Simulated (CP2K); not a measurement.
Co

```xyz
2
Lattice="2.4720 0.0000 0.0000 -1.2360 2.1408 0.0000 0.0000 0.0000 4.0211" Properties=species:S:1:pos:R:3 pbc="T T T"
Co    1.2360    0.7136    3.0159
Co    0.0000    1.4272    1.0053
```

Space group P6₃/mmc; a structure from a database of computed crystals, not necessarily the ambient phase; computed pressure about −4 GPa in this cell; spin-polarised.

Level of theory: CP2K 2026.2, Kohn-Sham DFT of a periodic cell, PBEsol, GTH-PBE with UZH-TZVP basis.

In a pseudopotential calculation such maps are meaningful between the atoms, not at the nuclei.

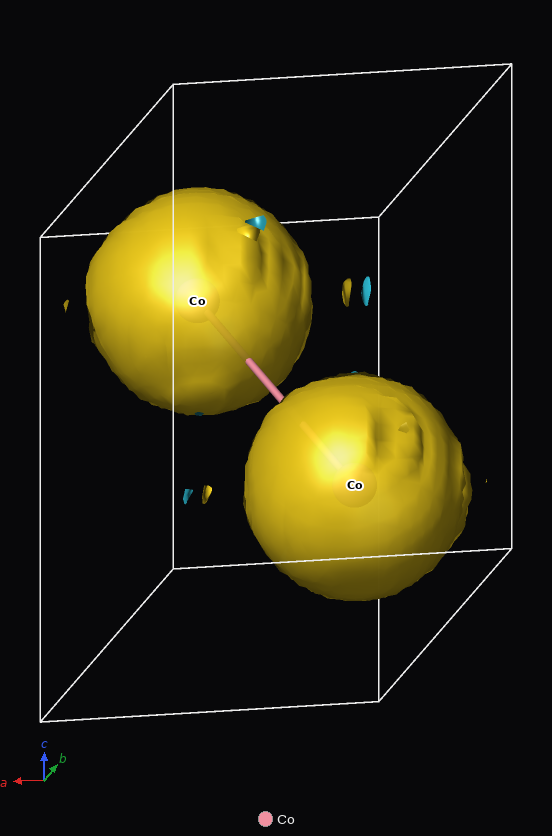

Figure 1. Isosurfaces of the magnetisation density (up minus down) at +0.1 (yellow) and −0.1 e/Å³ (cyan), seen at an oblique angle. Sticks mark near contacts.

### Describe the spin distribution.

The spin density sits on Co: +1.7 μB (×2) in one cell of 2 atoms: parallel moments (a ferromagnetic arrangement) in this solution. The cell of the calculation (2 atoms) carries 3.3 μB of net spin moment.

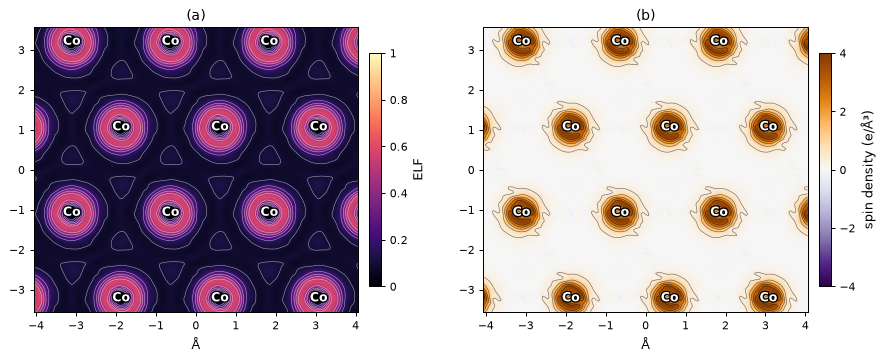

Figure 2. (a) electron localisation function of the up spins; (b) magnetisation density (up minus down) on the (001) plane of the conventional cell.

### Read the bonding off the picture.

- Atoms in the plane: Co.
- Co–Co (2.47 Å): the ELF is about 0.10 at the midpoint.
- The features right at Co lie inside the core regions, where the map follows smoothed inner orbitals and isn't to be read closely.

Run time: the PBEsol single point behind this (2 atoms in its input) needed 4.3 min of wall time on one thread of Arm Neoverse V1. The command was `OMP_NUM_THREADS=1 cp2k.psmp -i co_scf.inp -o co_scf.out`. The host was shared with other jobs, which can slow a run.
